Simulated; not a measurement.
## CoO: geometry relaxation (part 1 of 3)

CoO (R3m, 4 atoms in the cell), computed with DFT LDA, scalar-relativistic, plane waves, PAW, spin-polarised.

The structure derives from a Materials Project entry. Figures and captions count atoms from 1; the log counts them from 0 in places.

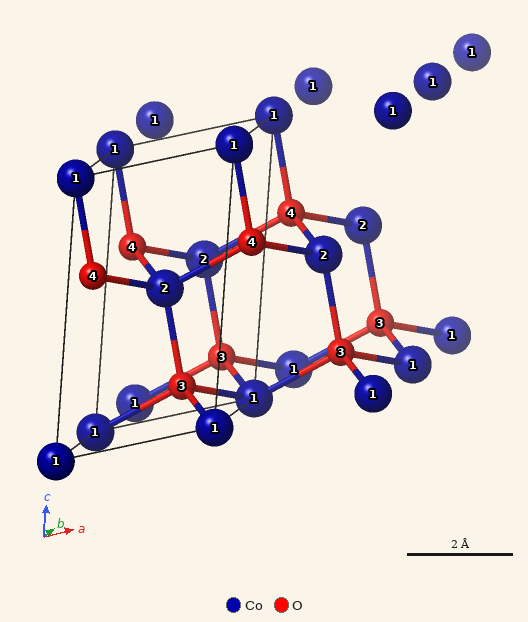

Figure 1. The starting structure (ball-and-stick view of the reduced cell, repeated 2 × 2 × 1, seen slightly off an axis; atoms are numbered from 1 in the order of the input). An atom can appear more than once, as a periodic image.

Input file
```yaml
crystal:
  lattice:
    - [1.6022198417, 0.9250420569, 5.1329417806]
    - [-1.6022198417, 0.9250420569, 5.1329417806]
    - [0.0, -1.8500841138, 5.1329417806]
  atoms:
    - { symbol: Co, position: [0.99948773, 0.99948773, 0.99948773], spin: -2.06 }
    - { symbol: Co, position: [0.49949059, 0.49949059, 0.49949059], spin: 2.07 }
    - { symbol: O, position: [0.37549553, 0.37549553, 0.37549553], spin: -0.15 }
    - { symbol: O, position: [0.8755255, 0.8755255, 0.8755255], spin: 0.15 }
basis:
  ecutwfc: 420
kpoints:
  mp_grid: { grid: [6, 6, 6] }
hamiltonian:
  xc: lda
scf:
  occupations: { method: gaussian, width: 0.1 }
output:
  forces: true
  stress: true
  eigenvalues: true
  populations: true
magnetization:
  spin_polarized: true
relax:
  adjacent_minimum: "off"
  f_tol: 0.05
  max_steps: 80
  cell: { stress_tol: 0.5 }
```

Hardware: 2 threads of Intel Xeon @ 2.50GHz (Skylake/Cascade Lake), 32 GiB of memory available, shared host.

Launch command:
```bash
dft run input.yaml --threads 2 --pin off --max-ram 6144MiB --backend cpu --events-out ev --progress --plain --runs-dir out
```

Log
```
basis.fft_grid_basis auto: the FFT boxes are laid along the combinations [[1, 0, -1], [0, 1, -1], [0, 0, 1]] of the cell's own vectors, 3.204, 3.204 and 5.456 Å long. The dense box has 24×24×40 points. Along the cell's own vectors, as sized, it would have 40×40×40, 2.78 times as many. Of the 6 symmetry operations that the crystal satisfies within crystal.symmetry.tolerance (time reversal apart; of a slab, those that keep its plane) the dense box along the cell's own vectors carries 6, and the one as laid loses 4 of those. basis.fft_grid_basis: typed keeps the cell's own vectors: state it where this run's energies or levels are differenced outside the engine with another run's, or held beside a run that keeps those vectors.
Engine: dft, x86_64-unknown-linux-gnu
Pseudopotentials: kind: paw
Pseudopotential: Co, paw, valence charge 17, recommended cutoff 420 eV (normal), Co.paw
Pseudopotential: O, paw, valence charge 6, recommended cutoff 420 eV (normal), O.paw
Functional definition: SPW92
  exchange = slater_x
  correlation = pw_c
Crystal: 4 atoms, lattice volume = 45.646 Å³
Basis set: ecut = 420 eV, 911 PW (Γ), FFT grids on a1−a3, a2−a3, a3
Bands: 31, of which v1, the nominal top of the filled ones, is band 23 counted from 1 (22 counted from 0)
Symmetry: 6 space group operations
Space group: R3m (ITA 160), of the structure as read, at distance tolerance 3.6e-5 Å
Magnetic group: BNS 160.65 (UNI 1295), of the structure as read, at distance tolerance 3.6e-5 Å
k-points: 32 of 216 (time reversal used)
Non-local potential: Co, projectors of the file, l = 0: 3, l = 1: 2, l = 2: 3, l = 3: 1
Non-local potential: O, projectors of the file, l = 0: 2, l = 1: 2, l = 2: 1
PAW form: soft (Blöchl's): semilocal exchange-correlation on the pseudo side does not see the compensation charge
PAW frozen core: Co, regenerated for the run's functional, and the local potential with it (the file was generated under x = pbe(κ = 0.804, μ = 0.2195149727645171), c = pbe(β = 0.06672455060314922))
PAW frozen core: O, regenerated for the run's functional, and the local potential with it (the file was generated under x = pbe(κ = 0.804, μ = 0.2195149727645171), c = pbe(β = 0.06672455060314922))
PAW one-centre angular grid: Co, 590 points (default); XC on 64 Gauss nodes
PAW one-centre angular grid: O, 110 points (default); XC on 64 Gauss nodes
Initial density: superposition of atomic densities (chi_scale 0.1, normalization cell, long waves kept (reshape's long-wave potential 0.00 eV rms))
Starting moments: Σ|m| = 4.43 μB on 4 of 4 sites
Initial wavefunctions: pseudopotential atomic-orbital guess
Functional: x = slater, c = lda
SCF iter   1: F=—  HF=-11230.365221 eV  |F-HF|=—  |Δ(HF+E_count)|=         —  Δρ=1.01e-1 (↑1.01e-1 ↓1.01e-1)  dr2=1.43e1  dr2_m=1.42e-1  M=0.007 μB ∫|m|=4.060 μB  β_m=0.30  ethr=3.10e-3  ⟨swp⟩=5.3  Hψ=7198  notcnv=0  defer=36
Mixer restart at iter 1: flushing history
preconditioner: auto → Kerker (q_TF=auto, 2.732 Å⁻¹)  [metal: Δε(μ)=0.003 eV  Ē_g=10.557 eV  σ=0.100 eV  W_gap=0.02  n_scr=16 (ndim 8)  ℏωp=30.1 eV  f_vac=0.000  D(μ)=4.92/eV (n_scr^D=60)]
spin=Collinear: Kerker preconditioning applied to the charge; magnetization (m = ρ↑ − ρ↓) channel mixes plain (no charge-response kernel on spin).
SCF iter   2: F=—  HF=-11230.830653 eV  |F-HF|=—  |Δ(HF+E_count)|=   4.65e-1  Δρ=4.24e-2 (↑4.23e-2 ↓4.24e-2)  dr2=2.90e0  dr2_m=6.62e-2  M=0.007 μB ∫|m|=4.090 μB  β_m=0.39  ethr=3.10e-3  ⟨swp⟩=3.0  Hψ=4634  notcnv=0  defer=160
SCF iter   3: F=—  HF=-11232.146983 eV  |F-HF|=—  |Δ(HF+E_count)|=    1.32e0  Δρ=1.92e-2 (↑1.92e-2 ↓1.92e-2)  dr2=4.41e-1  dr2_m=2.10e-2  M=0.007 μB ∫|m|=4.131 μB  β_m=0.58  ethr=3.10e-3  ⟨swp⟩=2.1  Hψ=3150  notcnv=0  defer=156
SCF iter   4: F=—  HF=-11233.149106 eV  |F-HF|=—  |Δ(HF+E_count)|=    1.00e0  Δρ=1.46e-2 (↑1.46e-2 ↓1.45e-2)  dr2=2.07e-1  dr2_m=7.31e-3  M=0.006 μB ∫|m|=4.211 μB  β_m=0.79  ethr=9.59e-4  ⟨swp⟩=2.0  Hψ=3316  notcnv=0  defer=162
SCF iter   5: F=—  HF=-11233.271769 eV  |F-HF|=—  |Δ(HF+E_count)|=         —  Δρ=1.16e-2 (↑1.13e-2 ↓1.16e-2)  dr2=4.83e-2  dr2_m=4.34e-2  M=0.003 μB ∫|m|=4.433 μB  β_m=0.79  ethr=4.49e-4  ⟨swp⟩=2.0  Hψ=3112  notcnv=0  defer=162
Mixer restart at iter 5: flushing history
SCF iter   6: F=—  HF=-11233.274248 eV  |F-HF|=—  |Δ(HF+E_count)|=   2.48e-3  Δρ=5.28e-3 (↑5.28e-3 ↓4.72e-3)  dr2=9.87e-3  dr2_m=7.66e-3  M=-0.001 μB ∫|m|=4.467 μB  β_m=0.89  ethr=1.05e-4  ⟨swp⟩=2.3  Hψ=3840  notcnv=0  defer=164
SCF iter   7: F=—  HF=-11233.276935 eV  |F-HF|=—  |Δ(HF+E_count)|=   2.69e-3  Δρ=4.48e-3 (↑4.46e-3 ↓4.48e-3)  dr2=1.76e-2  dr2_m=1.22e-4  M=0.004 μB ∫|m|=4.461 μB  β_m=0.70  ethr=2.15e-5  ⟨swp⟩=2.0  Hψ=3774  notcnv=0  defer=164
SCF iter   8: F=—  HF=-11233.270244 eV  |F-HF|=—  |Δ(HF+E_count)|=   6.69e-3  Δρ=7.46e-4 (↑6.17e-4 ↓7.46e-4)  dr2=7.21e-4  dr2_m=7.71e-6  M=-0.001 μB ∫|m|=4.472 μB  β_m=0.78  ethr=2.15e-5  ⟨swp⟩=2.0  Hψ=3740  notcnv=0  defer=164
SCF iter   9: F=—  HF=-11233.270443 eV  |F-HF|=—  |Δ(HF+E_count)|=   1.99e-4  Δρ=9.65e-4 (↑9.65e-4 ↓4.19e-4)  dr2=5.19e-4  dr2_m=6.10e-5  M=0.002 μB ∫|m|=4.464 μB  β_m=0.76  ethr=1.57e-6  ⟨swp⟩=2.0  Hψ=2822  notcnv=0  defer=164
SCF iter  10: F=—  HF=-11233.270487 eV  |F-HF|=—  |Δ(HF+E_count)|=   4.35e-5  Δρ=5.00e-4 (↑2.00e-4 ↓5.00e-4)  dr2=1.20e-4  dr2_m=2.10e-5  M=-0.001 μB ∫|m|=4.460 μB  β_m=0.74  ethr=1.13e-6  ⟨swp⟩=2.0  Hψ=3181  notcnv=0  defer=164
SCF iter  11: F=—  HF=-11233.270472 eV  |F-HF|=—  |Δ(HF+E_count)|=   1.44e-5  Δρ=2.05e-4 (↑2.05e-4 ↓1.95e-4)  dr2=2.36e-5  dr2_m=5.89e-6  M=0.000 μB ∫|m|=4.458 μB  β_m=0.87  ethr=2.62e-7  ⟨swp⟩=2.0  Hψ=2826  notcnv=0  defer=164
SCF iter  12: F=—  HF=-11233.270483 eV  |F-HF|=—  |Δ(HF+E_count)|=   1.06e-5  Δρ=6.66e-5 (↑5.23e-5 ↓6.66e-5)  dr2=3.10e-6  dr2_m=7.13e-8  M=0.001 μB ∫|m|=4.460 μB  β_m=0.94  ethr=5.13e-8  ⟨swp⟩=2.0  Hψ=2792  notcnv=0  defer=164
SCF iter  13: F=—  HF=-11233.270482 eV  |F-HF|=—  |Δ(HF+E_count)|=   5.24e-7  Δρ=1.22e-5 (↑8.13e-6 ↓1.22e-5)  dr2=7.60e-8  dr2_m=2.12e-8  M=0.001 μB ∫|m|=4.460 μB  β_m=0.84  ethr=6.75e-9  ⟨swp⟩=2.0  Hψ=3466  notcnv=0  defer=164
SCF iter  14: F=—  HF=-11233.270482 eV  |F-HF|=—  |Δ(HF+E_count)|=   9.84e-9  Δρ=9.31e-6 (↑4.58e-6 ↓9.31e-6)  dr2=5.19e-8  dr2_m=7.87e-9  M=0.001 μB ∫|m|=4.460 μB  β_m=0.92  ethr=1.65e-10  ⟨swp⟩=2.0  Hψ=2256  notcnv=0  defer=164
SCF iter  15: F=-11233.270482 eV  HF=-11233.270482 eV  |F-HF|=8.88e-8  |Δ(HF+E_count)|=   7.80e-9  Δρ=1.12e-5 (↑4.91e-6 ↓1.12e-5)  dr2=9.60e-8  dr2_m=1.02e-8  M=0.000 μB ∫|m|=4.460 μB  ethr=1.13e-10  ⟨swp⟩=8.0  Hψ=7966  notcnv=0
SCF 1 converged in 15 iterations: F = -11233.270482 eV  dr2 = 9.60e-8
  greatest PAW one-centre occupation: 1.004 electrons in one spin orbital (limit 2), on the Co atom at site 1 (counted from 0), in its partial waves of l = 1
relax step   1: F+E_penalty+E_count = -11233.27048236 eV  Δ(F+E_penalty+E_count) = +0.000e0 eV  max|allowed force component| = 1.325e-2 eV/Å  Δτ_max = 0.0000 Å  P = -18.519 GPa  Ω = 45.646 Å³  (15 SCF iters, dr2 threshold 1.00e-7 eV, accepted)
Crystal: 4 atoms, lattice volume = 43.010 Å³
Basis set: ecut = 420 eV, 833 PW (Γ), FFT grids on a1−a3, a2−a3, a3
Initial density: handed on by an earlier stage of this run
Starting moments: Σ|m| = 4.43 μB on 4 of 4 sites; this step starts from the density that it was given
Initial wavefunctions: those handed on with the density
iter 1 solved again at ethr=9.27e-6 eV; its pass at ethr=3.10e-3 eV (dr2=4.26e-3 eV) is discarded
SCF iter   1: F=—  HF=-11233.520249 eV  |F-HF|=—  |Δ(HF+E_count)|=         —  Δρ=1.29e-2 (↑1.29e-2 ↓1.29e-2)  dr2=4.33e-3  dr2_m=6.38e-2  M=0.001 μB ∫|m|=4.161 μB  β_m=0.30  ethr=9.27e-6  ⟨swp⟩=2.0  Hψ=9780  notcnv=0
preconditioner: auto → Kerker (q_TF=auto, 2.759 Å⁻¹)  [metal: Δε(μ)=0.022 eV  Ē_g=11.265 eV  σ=0.100 eV  W_gap=0.13  n_scr=16 (ndim 8)  ℏωp=31.0 eV  f_vac=0.015  D(μ)=4.37/eV (n_scr^D=60)]
spin=Collinear: Kerker preconditioning applied to the charge; magnetization (m = ρ↑ − ρ↓) channel mixes plain (no charge-response kernel on spin).
SCF iter   2: F=—  HF=-11233.526000 eV  |F-HF|=—  |Δ(HF+E_count)|=   5.75e-3  Δρ=9.70e-3 (↑9.70e-3 ↓9.70e-3)  dr2=3.69e-3  dr2_m=3.62e-2  M=0.001 μB ∫|m|=4.150 μB  β_m=0.65  ethr=9.27e-6  ⟨swp⟩=1.0  Hψ=1984  notcnv=0
SCF iter   3: F=—  HF=-11233.537431 eV  |F-HF|=—  |Δ(HF+E_count)|=   1.14e-2  Δρ=1.86e-3 (↑1.86e-3 ↓1.84e-3)  dr2=1.38e-3  dr2_m=4.31e-4  M=0.001 μB ∫|m|=4.109 μB  β_m=0.59  ethr=8.02e-6  ⟨swp⟩=2.0  Hψ=3628  notcnv=0
SCF iter   4: F=—  HF=-11233.536530 eV  |F-HF|=—  |Δ(HF+E_count)|=   9.01e-4  Δρ=4.59e-4 (↑4.53e-4 ↓4.59e-4)  dr2=4.41e-4  dr2_m=7.14e-6  M=0.001 μB ∫|m|=4.107 μB  β_m=0.67  ethr=3.00e-6  ⟨swp⟩=2.0  Hψ=3524  notcnv=0
SCF iter   5: F=—  HF=-11233.536504 eV  |F-HF|=—  |Δ(HF+E_count)|=   2.68e-5  Δρ=3.90e-4 (↑3.64e-4 ↓3.90e-4)  dr2=9.60e-5  dr2_m=1.51e-5  M=0.001 μB ∫|m|=4.110 μB  β_m=0.84  ethr=9.59e-7  ⟨swp⟩=2.0  Hψ=2408  notcnv=0
SCF iter   6: F=—  HF=-11233.536559 eV  |F-HF|=—  |Δ(HF+E_count)|=   5.54e-5  Δρ=2.37e-4 (↑2.37e-4 ↓1.89e-4)  dr2=3.70e-5  dr2_m=2.96e-6  M=0.001 μB ∫|m|=4.112 μB  β_m=0.92  ethr=2.09e-7  ⟨swp⟩=2.3  Hψ=3263  notcnv=0
SCF iter   7: F=—  HF=-11233.536563 eV  |F-HF|=—  |Δ(HF+E_count)|=   3.60e-6  Δρ=1.75e-4 (↑1.75e-4 ↓1.55e-4)  dr2=2.88e-5  dr2_m=1.57e-7  M=0.001 μB ∫|m|=4.113 μB  β_m=0.68  ethr=8.04e-8  ⟨swp⟩=2.0  Hψ=3416  notcnv=0
SCF iter   8: F=—  HF=-11233.536559 eV  |F-HF|=—  |Δ(HF+E_count)|=   3.60e-6  Δρ=5.65e-5 (↑5.65e-5 ↓4.68e-5)  dr2=2.59e-6  dr2_m=1.03e-7  M=0.001 μB ∫|m|=4.113 μB  β_m=0.84  ethr=6.26e-8  ⟨swp⟩=2.0  Hψ=2425  notcnv=0
SCF iter   9: F=—  HF=-11233.536560 eV  |F-HF|=—  |Δ(HF+E_count)|=   7.46e-7  Δρ=9.51e-6 (↑9.36e-6 ↓9.51e-6)  dr2=7.81e-8  dr2_m=1.50e-8  M=0.001 μB ∫|m|=4.113 μB  β_m=0.87  ethr=5.63e-9  ⟨swp⟩=2.0  Hψ=2496  notcnv=0
SCF iter  10: F=-11233.536560 eV  HF=-11233.536560 eV  |F-HF|=1.25e-7  |Δ(HF+E_count)|=   2.40e-8  Δρ=1.44e-5 (↑1.44e-5 ↓6.60e-6)  dr2=1.44e-7  dr2_m=1.29e-8  M=0.001 μB ∫|m|=4.113 μB  ethr=1.70e-10  ⟨swp⟩=1.6  Hψ=5717  notcnv=0
SCF 2 converged in 10 iterations: F = -11233.536560 eV  dr2 = 1.44e-7
relax step   2: F+E_penalty+E_count = -11233.53655971 eV  Δ(F+E_penalty+E_count) = -2.661e-1 eV  max|allowed force component| = 7.080e-2 eV/Å  Δτ_max = 0.0025 Å  P = -11.599 GPa  Ω = 43.010 Å³  energy of the carried Pulay correction = +1.484e-2 eV  (10 SCF iters, dr2 threshold 4.00e-7 eV, accepted)
[... from here on the SCF iterations and repeated set-up lines of each step are left out, up to the last step ...]
SCF 3 converged in 11 iterations: F = -11233.675440 eV  dr2 = 1.99e-8
relax step   3: F+E_penalty+E_count = -11233.67543992 eV  Δ(F+E_penalty+E_count) = -1.389e-1 eV  max|allowed force component| = 1.513e-1 eV/Å  Δτ_max = 0.0092 Å  P = +3.583 GPa  Ω = 39.156 Å³  energy of the carried Pulay correction = +3.820e-2 eV  (11 SCF iters, dr2 threshold 4.00e-7 eV, accepted)
SCF 4 converged in 10 iterations: F = -11233.679766 eV  dr2 = 5.32e-8
relax step   4: F+E_penalty+E_count = -11233.67976649 eV  Δ(F+E_penalty+E_count) = -4.327e-3 eV  max|allowed force component| = 8.015e-2 eV/Å  Δτ_max = 0.0122 Å  P = +2.050 GPa  Ω = 39.406 Å³  energy of the carried Pulay correction = +3.659e-2 eV  (10 SCF iters, dr2 threshold 4.00e-7 eV, accepted)
SCF 5 converged in 9 iterations: F = -11233.680191 eV  dr2 = 3.43e-7
relax step   5: F+E_penalty+E_count = -11233.68019145 eV  Δ(F+E_penalty+E_count) = -4.250e-4 eV  max|allowed force component| = 9.599e-3 eV/Å  Δτ_max = 0.0045 Å  P = -0.163 GPa  Ω = 39.892 Å³  energy of the carried Pulay correction = +3.354e-2 eV  (9 SCF iters, dr2 threshold 4.00e-7 eV, accepted)
SCF 6 converged in 13 iterations: F = -11233.680449 eV  dr2 = 8.86e-11
relax step   6: F+E_penalty+E_count = -11233.68044925 eV  Δ(F+E_penalty+E_count) = -2.578e-4 eV  max|allowed force component| = 5.589e-3 eV/Å  Δτ_max = 0.0004 Å  P = -0.007 GPa  Ω = 39.856 Å³  energy of the carried Pulay correction = +3.377e-2 eV  (13 SCF iters, accepted)
SCF 7 converged in 10 iterations: F = -11233.680485 eV  dr2 = 7.15e-10
relax step   7: F+E_penalty+E_count = -11233.68048510 eV  Δ(F+E_penalty+E_count) = -3.585e-5 eV  max|allowed force component| = 8.026e-3 eV/Å  Δτ_max = 0.0003 Å  P = +0.014 GPa  Ω = 39.851 Å³  energy of the carried Pulay correction = +3.380e-2 eV  (10 SCF iters, accepted)
SCF 8 converged in 9 iterations: F = -11233.680500 eV  dr2 = 4.35e-10
relax step   8: F+E_penalty+E_count = -11233.68050037 eV  Δ(F+E_penalty+E_count) = -1.527e-5 eV  max|allowed force component| = 1.180e-2 eV/Å  Δτ_max = 0.0004 Å  P = +0.018 GPa  Ω = 39.850 Å³  energy of the carried Pulay correction = +3.381e-2 eV  (9 SCF iters, accepted)
SCF 9 converged in 11 iterations: F = -11233.680535 eV  dr2 = 3.30e-9
```
